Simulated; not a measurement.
# Geometry relaxation, with input and output: Ga$_{24}$Sb$_{23}$B (part 1 of 4)

The run: geometry relaxation of Ga$_{24}$Sb$_{23}$B (defect cell, 48 atoms in the cell). Method and program: DFT PBE, scalar-relativistic, plane waves, PAW, spin-polarised.

The structure derives from a Materials Project entry.

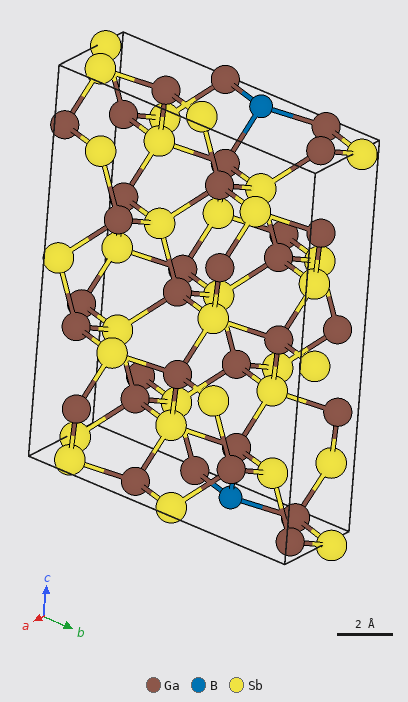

**Figure 1.** The structure as given in the input (ball-and-stick view of the cell of the calculation, seen slightly off an axis). An atom can appear more than once, as a periodic image. Near neighbours in the periodic cell (some may lie outside the picture): Ga has 1 B at 2.61 to 2.68 Å and 3 Sb at 2.61 to 2.72 Å; Ga has 4 Sb at 2.65 to 2.66 Å; B has 4 Ga at 2.61 to 2.68 Å; Sb has 4 Ga at 2.61 to 2.72 Å.

### Key numbers

```csv
quantity,value
outcome,converged
electrons treated,660
free energy,−240096.7507 eV
Fermi energy,7.499 eV
net moment of the cell,0.00 μB
integrated absolute moment,0.00 μB
final volume,1383.74 Å³
largest force (length of the vector) at the end,0.024 eV/Å
hardware,"8 threads of Arm Neoverse V2, 24 GiB of memory available, shared host"
wall time,73 s (CPU time 9.4 min)
peak memory,3 GiB
```

### Notes

The program warns: some starting moments were not kept. The k-point mesh is coarse for a cell of this size, so the results may not be converged.

### Input
```yaml
crystal:
  lattice:
    - [6.480779, -3.741679, 7.132965]
    - [-6.480779, 3.741679, 7.132965]
    - [-6.480779, -11.225038, -7.132964]
  atoms:
    - { symbol: Ga, position: [0.083733839, 0.4191760118, 0.0019349929], spin: 0.5 }
    - { symbol: Ga, position: [0.583675, 0.917008, 0.0] }
    - { symbol: Ga, position: [0.750341, 0.583674, 0.833333] }
    - { symbol: Ga, position: [0.250341, 0.083674, 0.833333] }
    - { symbol: Ga, position: [0.417009, 0.750342, 0.666667] }
    - { symbol: Ga, position: [0.917009, 0.250342, 0.666667] }
    - { symbol: Ga, position: [0.083675, 0.917008, 0.5] }
    - { symbol: Ga, position: [0.583675, 0.417008, 0.5] }
    - { symbol: Ga, position: [0.750341, 0.083674, 0.333333] }
    - { symbol: Ga, position: [0.250341, 0.583674, 0.333333] }
    - { symbol: Ga, position: [0.417009, 0.250342, 0.166667] }
    - { symbol: Ga, position: [0.917009, 0.750342, 0.166667] }
    - { symbol: Ga, position: [0.172130787, 0.8344243429, 0.0040444099], spin: 0.5 }
    - { symbol: Ga, position: [0.667008, 0.333675, 0.0] }
    - { symbol: Ga, position: [0.833674, 0.000341, 0.833333] }
    - { symbol: Ga, position: [0.3307223899, 0.5012993906, 0.8310246384], spin: 0.5 }
    - { symbol: Ga, position: [0.500342, 0.167009, 0.666667] }
    - { symbol: Ga, position: [0.000342, 0.667009, 0.666667] }
    - { symbol: Ga, position: [0.167008, 0.333675, 0.5] }
    - { symbol: Ga, position: [0.667008, 0.833675, 0.5] }
    - { symbol: Ga, position: [0.833674, 0.500341, 0.333333] }
    - { symbol: Ga, position: [0.333674, 0.000341, 0.333333] }
    - { symbol: Ga, position: [0.5058848356, 0.6685600345, 0.1656786131], spin: 0.5 }
    - { symbol: Ga, position: [0.000342, 0.167009, 0.166667] }
    - { symbol: B, position: [0.2701414426, 0.605622855, 0.0007229181], spin: 0.5 }
    - { symbol: Sb, position: [0.770442, 0.103775, 0.0] }
    - { symbol: Sb, position: [0.937108, 0.770441, 0.833333] }
    - { symbol: Sb, position: [0.437108, 0.270441, 0.833333] }
    - { symbol: Sb, position: [0.603776, 0.937109, 0.666667] }
    - { symbol: Sb, position: [0.103776, 0.437109, 0.666667] }
    - { symbol: Sb, position: [0.270442, 0.103775, 0.5] }
    - { symbol: Sb, position: [0.770442, 0.603775, 0.5] }
    - { symbol: Sb, position: [0.937108, 0.270441, 0.333333] }
    - { symbol: Sb, position: [0.437108, 0.770441, 0.333333] }
    - { symbol: Sb, position: [0.603776, 0.437109, 0.166667] }
    - { symbol: Sb, position: [0.103776, 0.937109, 0.166667] }
    - { symbol: Sb, position: [0.353775, 0.020442, 0.0] }
    - { symbol: Sb, position: [0.853775, 0.520442, 0.0] }
    - { symbol: Sb, position: [0.020441, 0.187108, 0.833333] }
    - { symbol: Sb, position: [0.520441, 0.687108, 0.833333] }
    - { symbol: Sb, position: [0.687109, 0.353776, 0.666667] }
    - { symbol: Sb, position: [0.187109, 0.853776, 0.666667] }
    - { symbol: Sb, position: [0.353775, 0.520442, 0.5] }
    - { symbol: Sb, position: [0.853775, 0.020442, 0.5] }
    - { symbol: Sb, position: [0.020441, 0.687108, 0.333333] }
    - { symbol: Sb, position: [0.520441, 0.187108, 0.333333] }
    - { symbol: Sb, position: [0.687109, 0.853776, 0.166667] }
    - { symbol: Sb, position: [0.187109, 0.353776, 0.166667] }
magnetization:
  spin_polarized: true
basis:
  ecutwfc: 420
  fft_grid_basis: typed
kpoints:
  mp_grid: { grid: [1, 1, 1] }
hamiltonian:
  xc: pbe
  pseudopotentials: { kind: paw }
scf:
  occupations: { method: gaussian, width: 0.05 }
output:
  forces: true
  stress: false
  eigenvalues: false
  bader: false
  write_density: false
  volumetric_format: npy
  populations: true
relax:
  adjacent_minimum: "off"
  max_steps: 30
  f_tol: 0.05
```

Command:
```bash
dft run input.yaml --threads 8 --pin off --max-ram 16384MiB --backend cpu --events-out ev --progress --plain --runs-dir out
```

### The program's output
```
settings of this run that can trade accuracy for cost: output.eigenvalues: false. Do not mix this run's numbers with those of runs without the same settings; the input reference describes each key
Engine: dft, aarch64-unknown-linux-gnu
Pseudopotentials: kind: paw
Pseudopotential: Ga, paw, valence charge 13, recommended cutoff 420 eV (normal), Ga.paw
Pseudopotential: B, paw, valence charge 3, recommended cutoff 420 eV (normal), B.paw
Pseudopotential: Sb, paw, valence charge 15, recommended cutoff 420 eV (normal), Sb.paw
Functional definition: PBE
  parameter kappa = 0.804
  parameter beta = 0.06672455060314922
  exchange = pbe_x(kappa = kappa, mu = beta*pi^2/3)
  correlation = pbe_c(beta = beta)
Crystal: 48 atoms, lattice volume = 1383.738 Å³
Basis set: ecut = 420 eV, 27057 PW (Γ), exchange–correlation on 144×144×200 points (8 copies of the dense FFT grid, shifted against one another)
Bands: 398, of which v1, the nominal top of the filled ones, is band 330 counted from 1 (329 counted from 0)
Symmetry: 1 space group operations
Space group: P1 (ITA 1), of the structure as read, at distance tolerance 1.1e-4 Å
Magnetic group: BNS 1.1 (UNI 1), of the structure as read, at distance tolerance 1.1e-4 Å
k-points: 1
Non-local potential: Ga, projectors of the file, l = 0: 2, l = 1: 2, l = 2: 3, l = 3: 1
Non-local potential: B, projectors of the file, l = 0: 2, l = 1: 2, l = 2: 1
Non-local potential: Sb, projectors of the file, l = 0: 2, l = 1: 2, l = 2: 2, l = 3: 2
PAW form: soft (Blöchl's): semilocal exchange-correlation on the pseudo side does not see the compensation charge
PAW one-centre angular grid: Ga, 590 points (default); XC on 64 Gauss nodes
PAW one-centre angular grid: B, 110 points (default); XC on 64 Gauss nodes
PAW one-centre angular grid: Sb, 590 points (default); XC on 64 Gauss nodes
Initial density: superposition of atomic densities (chi_scale 0.1, normalization cell)
Starting moments: Σ|m| = 2.5 μB on 5 of 48 sites
Initial wavefunctions: pseudopotential atomic-orbital guess
Functional: x = pbe(κ = 0.804, μ = 0.2195149727645171), c = pbe(β = 0.06672455060314922)
iter 1 solved again at ethr=1.90e-3 eV; its pass at ethr=3.10e-3 eV (dr2=1.25e1 eV) is discarded
SCF iter   1: F=—  HF=-240094.846141 eV  |F-HF|=—  |Δ(HF+E_count)|=         —  Δρ=1.83e-2 (↑1.78e-2 ↓1.83e-2)  dr2=1.25e1  dr2_m=2.00e0  M=1.150 μB ∫|m|=1.203 μB  β_m=0.30  ethr=1.90e-3  ⟨swp⟩=1.0  Hψ=3824  notcnv=0
preconditioner: auto → Kerker (q_TF=auto, 2.412 Å⁻¹)  [metal: Δε(μ)=0.029 eV  Ē_g=13.327 eV  σ=0.050 eV  W_gap=0.30  n_scr=316 (ndim 8)  ℏωp=20.7 eV  f_vac=0.022  D(μ)=42.61/eV (n_scr^D=308)]
spin=Collinear: Kerker preconditioning applied to the charge; magnetization (m = ρ↑ − ρ↓) channel mixes plain (no charge-response kernel on spin).
SCF iter   2: F=—  HF=-240094.165492 eV  |F-HF|=—  |Δ(HF+E_count)|=   6.81e-1  Δρ=1.36e-2 (↑1.29e-2 ↓1.36e-2)  dr2=6.25e0  dr2_m=9.99e-1  M=0.665 μB ∫|m|=0.747 μB  β_m=0.30  ethr=1.90e-3  ⟨swp⟩=2.0  Hψ=882  notcnv=0
SCF iter   3: F=—  HF=-240093.719391 eV  |F-HF|=—  |Δ(HF+E_count)|=   4.46e-1  Δρ=7.64e-3 (↑7.20e-3 ↓7.64e-3)  dr2=1.29e0  dr2_m=5.01e-1  M=0.285 μB ∫|m|=0.500 μB  β_m=0.30  ethr=9.48e-4  ⟨swp⟩=2.5  Hψ=936  notcnv=0  defer=60
SCF iter   4: F=—  HF=-240093.616521 eV  |F-HF|=—  |Δ(HF+E_count)|=   1.03e-1  Δρ=4.90e-3 (↑4.90e-3 ↓4.65e-3)  dr2=2.44e-1  dr2_m=2.50e-1  M=0.414 μB ∫|m|=0.516 μB  β_m=0.30  ethr=1.96e-4  ⟨swp⟩=3.0  Hψ=1239  notcnv=0  defer=120
SCF iter   5: F=—  HF=-240093.643228 eV  |F-HF|=—  |Δ(HF+E_count)|=   2.67e-2  Δρ=3.42e-3 (↑3.42e-3 ↓3.38e-3)  dr2=1.60e-1  dr2_m=1.25e-1  M=0.418 μB ∫|m|=0.498 μB  β_m=0.30  ethr=3.70e-5  ⟨swp⟩=2.0  Hψ=799  notcnv=0  defer=120
SCF iter   6: F=—  HF=-240093.711339 eV  |F-HF|=—  |Δ(HF+E_count)|=   6.81e-2  Δρ=2.43e-3 (↑2.12e-3 ↓2.43e-3)  dr2=2.32e-2  dr2_m=6.27e-2  M=0.391 μB ∫|m|=0.464 μB  β_m=0.30  ethr=2.43e-5  ⟨swp⟩=2.0  Hψ=1122  notcnv=0  defer=120
SCF iter   7: F=—  HF=-240093.721239 eV  |F-HF|=—  |Δ(HF+E_count)|=   9.90e-3  Δρ=1.62e-3 (↑1.59e-3 ↓1.62e-3)  dr2=5.35e-3  dr2_m=3.17e-2  M=0.359 μB ∫|m|=0.428 μB  β_m=0.30  ethr=3.51e-6  ⟨swp⟩=2.0  Hψ=1168  notcnv=0  defer=120
SCF iter   8: F=—  HF=-240093.727024 eV  |F-HF|=—  |Δ(HF+E_count)|=   5.78e-3  Δρ=1.16e-3 (↑1.16e-3 ↓1.13e-3)  dr2=3.30e-3  dr2_m=1.61e-2  M=0.334 μB ∫|m|=0.398 μB  β_m=0.30  ethr=8.11e-7  ⟨swp⟩=2.0  Hψ=924  notcnv=0  defer=120
Mixer restart at iter 8: flushing history
spin-set hold released at iteration 8 (site moments contracting): the magnetisation degrees of freedom join the quasi-Newton model from the next iteration; the mixer history was flushed
SCF iter   9: F=—  HF=-240093.729476 eV  |F-HF|=—  |Δ(HF+E_count)|=   2.45e-3  Δρ=8.33e-4 (↑8.33e-4 ↓8.11e-4)  dr2=2.54e-3  dr2_m=8.28e-3  M=0.307 μB ∫|m|=0.367 μB  β_m=0.65  ethr=5.00e-7  ⟨swp⟩=2.0  Hψ=800  notcnv=0  defer=120
preconditioner: auto → Resta (q_TF=auto, 2.412 Å⁻¹)  ε∞=3.3  [insulator: Δε(μ)=0.072 eV  Ē_g=13.608 eV  σ=0.050 eV  W_gap=0.69  n_scr=316 (ndim 8)  ℏωp=20.7 eV  f_vac=0.077  D(μ)=25.98/eV (n_scr^D=154)  ε∞_Penn≈3.3]
spin=Collinear: Resta preconditioning applied to the charge; magnetization (m = ρ↑ − ρ↓) channel mixes plain (no charge-response kernel on spin).
SCF iter  10: F=—  HF=-240093.734565 eV  |F-HF|=—  |Δ(HF+E_count)|=   5.09e-3  Δρ=1.62e-4 (↑1.62e-4 ↓1.09e-4)  dr2=1.17e-3  dr2_m=1.87e-4  M=0.198 μB ∫|m|=0.244 μB  β_m=0.72  ethr=3.85e-7  ⟨swp⟩=2.0  Hψ=892  notcnv=0  defer=120
SCF iter  11: F=—  HF=-240093.735036 eV  |F-HF|=—  |Δ(HF+E_count)|=   4.71e-4  Δρ=1.40e-4 (↑7.24e-5 ↓1.40e-4)  dr2=9.47e-4  dr2_m=1.26e-4  M=0.174 μB ∫|m|=0.213 μB  β_m=0.85  ethr=1.77e-7  ⟨swp⟩=2.0  Hψ=826  notcnv=0  defer=120
SCF iter  12: F=—  HF=-240093.735586 eV  |F-HF|=—  |Δ(HF+E_count)|=   5.50e-4  Δρ=1.13e-4 (↑1.13e-4 ↓5.14e-5)  dr2=6.72e-4  dr2_m=6.65e-5  M=0.125 μB ∫|m|=0.155 μB  β_m=0.74  ethr=1.44e-7  ⟨swp⟩=2.0  Hψ=823  notcnv=0  defer=120
SCF iter  13: F=—  HF=-240093.735742 eV  |F-HF|=—  |Δ(HF+E_count)|=   1.56e-4  Δρ=5.30e-5 (↑5.30e-5 ↓4.30e-5)  dr2=1.94e-5  dr2_m=2.77e-5  M=0.089 μB ∫|m|=0.110 μB  β_m=0.87  ethr=1.02e-7  ⟨swp⟩=2.0  Hψ=882  notcnv=0  defer=120
SCF iter  14: F=—  HF=-240093.735869 eV  |F-HF|=—  |Δ(HF+E_count)|=   1.28e-4  Δρ=2.76e-5 (↑2.76e-5 ↓2.68e-5)  dr2=2.15e-5  dr2_m=7.74e-6  M=0.048 μB ∫|m|=0.060 μB  β_m=0.81  ethr=2.94e-9  ⟨swp⟩=4.0  Hψ=2154  notcnv=0
SCF iter  15: F=—  HF=-240093.735896 eV  |F-HF|=—  |Δ(HF+E_count)|=   2.64e-5  Δρ=1.47e-5 (↑1.43e-5 ↓1.47e-5)  dr2=3.45e-6  dr2_m=2.36e-6  M=0.027 μB ∫|m|=0.035 μB  β_m=0.90  ethr=2.94e-9  ⟨swp⟩=3.0  Hψ=1895  notcnv=0
SCF iter  16: F=—  HF=-240093.735910 eV  |F-HF|=—  |Δ(HF+E_count)|=   1.48e-5  Δρ=8.77e-6 (↑8.77e-6 ↓7.63e-6)  dr2=3.08e-6  dr2_m=6.19e-7  M=0.014 μB ∫|m|=0.018 μB  β_m=0.84  ethr=5.23e-10  ⟨swp⟩=3.0  Hψ=1898  notcnv=0
SCF iter  17: F=-240093.735915 eV  HF=-240093.735915 eV  |F-HF|=1.02e-7  |Δ(HF+E_count)|=   4.46e-6  Δρ=2.04e-6 (↑2.04e-6 ↓1.96e-6)  dr2=2.31e-7  dr2_m=2.31e-8  M=0.002 μB ∫|m|=0.003 μB  ethr=4.67e-10  ⟨swp⟩=3.0  Hψ=1623  notcnv=0
WARN: the starting moments were not kept: the SCF closed with an absolute magnetisation of 3.3e-3 μB, where they sum to 2.5 μB in size (5 sites). That is at most 0.1 of that sum. Measured as dr2_m measures the in/out step, that magnetisation stands 1.6e-7 eV from none, at or under the dr2_threshold of 6.3e-5 eV: it is no larger than a step whose dr2_m would equal this threshold. The system may hold no moment; this SCF shows only that its start led to no more than that. To try another start: raise the starting moments (crystal.atoms[].spin, magnetization.per_species, magnetization.initial_magnetization, or on a non-collinear deck that types none of these the spinor_matrix: blocks that start its atoms; where the total moment is fixed, keep their sum and leave initial_magnetization as it is; typed ones take the place of any that the run laid by itself, positive ones on a crystal's lanthanoids without a Hubbard term where scf.initial_density.shell_occupations: [] is typed) or, if the notice of its spin-set hold's release reads "site moments contracting" or "site moments show no strong build", lengthen the hold (scf.mixing.spin_hold: { on: { confirm: 4 } }). Each may lead to a state that holds a moment. A second SCF, from the converged charge density, with the starting moments and any scf.initial_density.shell_occupations laid on it anew, would have followed, and was not run: the deck does not ask for one (magnetization.retry_lost_moments is false, the default). To let it run, set magnetization.retry_lost_moments: true and run the deck again, where that key's refused combinations let it; where memory then withholds it, that run's warning says so.
SCF 1 converged in 17 iterations: F = -240093.735915 eV  dr2 = 2.31e-7
  greatest PAW one-centre occupation: 0.995 electrons in one spin orbital (limit 2), on the Sb atom at site 36 (counted from 0), in its partial waves of l = 2
relax step   1: F+E_penalty+E_count = -240093.73591480 eV  Δ(F+E_penalty+E_count) = +0.000e0 eV  max|allowed force component| = 2.379e0 eV/Å  Δτ_max = 0.0000 Å  (17 SCF iters, dr2 threshold 6.25e-5 eV, accepted)
Initial density: handed on by an earlier stage of this run
Starting moments: Σ|m| = 2.5 μB on 5 of 48 sites; this step starts from the density that it was given
Initial wavefunctions: those handed on with the density
iter 1 solved again at ethr=7.92e-5 eV; its pass at ethr=3.10e-3 eV (dr2=5.23e-1 eV) is discarded
SCF iter   1: F=—  HF=-240094.681790 eV  |F-HF|=—  |Δ(HF+E_count)|=         —  Δρ=7.70e-3 (↑5.07e-3 ↓7.70e-3)  dr2=5.25e-1  dr2_m=4.71e-1  M=-0.007 μB ∫|m|=0.105 μB  β_m=0.30  ethr=7.92e-5  ⟨swp⟩=1.0  Hψ=2609  notcnv=0  defer=102
preconditioner: auto → Resta (q_TF=auto, 2.412 Å⁻¹)  ε∞=3.3  [insulator: Δε(μ)=0.076 eV  Ē_g=13.610 eV  σ=0.050 eV  W_gap=0.72  n_scr=316 (ndim 8)  ℏωp=20.7 eV  f_vac=0.076  D(μ)=25.33/eV (n_scr^D=134)  ε∞_Penn≈3.3]
spin=Collinear: Resta preconditioning applied to the charge; magnetization (m = ρ↑ − ρ↓) channel mixes plain (no charge-response kernel on spin).
SCF iter   2: F=—  HF=-240094.824369 eV  |F-HF|=—  |Δ(HF+E_count)|=   1.43e-1  Δρ=5.26e-3 (↑3.52e-3 ↓5.26e-3)  dr2=4.64e-2  dr2_m=2.35e-1  M=-0.002 μB ∫|m|=0.081 μB  β_m=0.44  ethr=7.92e-5  ⟨swp⟩=2.0  Hψ=836  notcnv=0  defer=102
SCF iter   3: F=—  HF=-240094.964049 eV  |F-HF|=—  |Δ(HF+E_count)|=   1.40e-1  Δρ=2.73e-3 (↑1.88e-3 ↓2.73e-3)  dr2=3.12e-2  dr2_m=6.35e-2  M=-0.004 μB ∫|m|=0.055 μB  β_m=0.63  ethr=7.04e-6  ⟨swp⟩=2.0  Hψ=1004  notcnv=0  defer=106
SCF iter   4: F=—  HF=-240095.014484 eV  |F-HF|=—  |Δ(HF+E_count)|=   5.04e-2  Δρ=1.70e-4 (↑1.70e-4 ↓1.53e-4)  dr2=4.06e-3  dr2_m=1.38e-4  M=-0.002 μB ∫|m|=0.019 μB  β_m=0.58  ethr=4.72e-6  ⟨swp⟩=2.0  Hψ=1023  notcnv=0  defer=114
SCF iter   5: F=—  HF=-240095.014155 eV  |F-HF|=—  |Δ(HF+E_count)|=   3.30e-4  Δρ=6.73e-5 (↑6.73e-5 ↓5.68e-5)  dr2=2.40e-4  dr2_m=1.33e-5  M=-0.002 μB ∫|m|=0.013 μB  β_m=0.67  ethr=6.16e-7  ⟨swp⟩=2.0  Hψ=902  notcnv=0  defer=114
iter 6 did not close the SCF: its close was put off for a magnetic moment that had not settled (scf_convergence_deferred on its scf_iter line)
SCF iter   6: F=-240095.014252 eV  HF=-240095.014234 eV  |F-HF|=1.78e-5  |Δ(HF+E_count)|=   8.00e-5  Δρ=2.91e-5 (↑2.91e-5 ↓2.81e-5)  dr2=4.86e-5  dr2_m=2.67e-6  M=-0.001 μB ∫|m|=0.008 μB  β_m=0.78  ethr=1.52e-8  ⟨swp⟩=2.0  Hψ=2081  notcnv=0
SCF iter   7: F=-240095.014269 eV  HF=-240095.014269 eV  |F-HF|=7.53e-7  |Δ(HF+E_count)|=   3.49e-5  Δρ=9.28e-6 (↑8.89e-6 ↓9.28e-6)  dr2=6.07e-6  dr2_m=1.82e-7  M=-0.001 μB ∫|m|=0.003 μB  ethr=7.37e-9  ⟨swp⟩=1.5  Hψ=1914  notcnv=0
the starting moments were not kept: the SCF closed with an absolute magnetisation of 3.4e-3 μB, where they sum to 2.5 μB in size (5 sites). That is at most 0.1 of that sum. Measured as dr2_m measures the in/out step, that magnetisation stands 1.5e-7 eV from none, at or under the dr2_threshold of 1.0e-4 eV: it is no larger than a step whose dr2_m would equal this threshold.
SCF 2 converged in 7 iterations: F = -240095.014269 eV  dr2 = 6.07e-6
[... from here on the iterations of each SCF are left out, up to the last one ...]
relax step   2: F+E_penalty+E_count = -240095.01426863 eV  Δ(F+E_penalty+E_count) = -1.278e0 eV  max|allowed force component| = 1.887e0 eV/Å  Δτ_max = 0.1996 Å  (7 SCF iters, dr2 threshold 1.00e-4 eV, accepted)
preconditioner: auto → Resta (q_TF=auto, 2.412 Å⁻¹)  ε∞=3.3  [insulator: Δε(μ)=0.051 eV  Ē_g=13.598 eV  σ=0.050 eV  W_gap=0.52  n_scr=316 (ndim 8)  ℏωp=20.7 eV  f_vac=0.075  D(μ)=34.22/eV (n_scr^D=208)  ε∞_Penn≈3.3]
spin=Collinear: Resta preconditioning applied to the charge; magnetization (m = ρ↑ − ρ↓) channel mixes plain (no charge-response kernel on spin).
the starting moments were not kept: the SCF closed with an absolute magnetisation of 6.1e-3 μB, where they sum to 2.5 μB in size (5 sites). That is at most 0.1 of that sum. Measured as dr2_m measures the in/out step, that magnetisation stands 3.7e-7 eV from none, at or under the dr2_threshold of 1.0e-4 eV: it is no larger than a step whose dr2_m would equal this threshold.
SCF 3 converged in 7 iterations: F = -240096.086488 eV  dr2 = 8.17e-6
relax step   3: F+E_penalty+E_count = -240096.08648764 eV  Δ(F+E_penalty+E_count) = -1.072e0 eV  max|allowed force component| = 1.032e0 eV/Å  Δτ_max = 0.1996 Å  (7 SCF iters, dr2 threshold 1.00e-4 eV, accepted)
preconditioner: auto → Kerker (q_TF=auto, 2.412 Å⁻¹)  [metal: Δε(μ)=0.030 eV  Ē_g=13.588 eV  σ=0.050 eV  W_gap=0.33  n_scr=316 (ndim 8)  ℏωp=20.7 eV  f_vac=0.075  D(μ)=39.77/eV (n_scr^D=288)]
spin=Collinear: Kerker preconditioning applied to the charge; magnetization (m = ρ↑ − ρ↓) channel mixes plain (no charge-response kernel on spin).
the starting moments were not kept: the SCF closed with an absolute magnetisation of 4.5e-3 μB, where they sum to 2.5 μB in size (5 sites). That is at most 0.1 of that sum. Measured as dr2_m measures the in/out step, that magnetisation stands 1.5e-7 eV from none, at or under the dr2_threshold of 1.0e-4 eV: it is no larger than a step whose dr2_m would equal this threshold.
SCF 4 converged in 7 iterations: F = -240096.685056 eV  dr2 = 5.15e-5
```
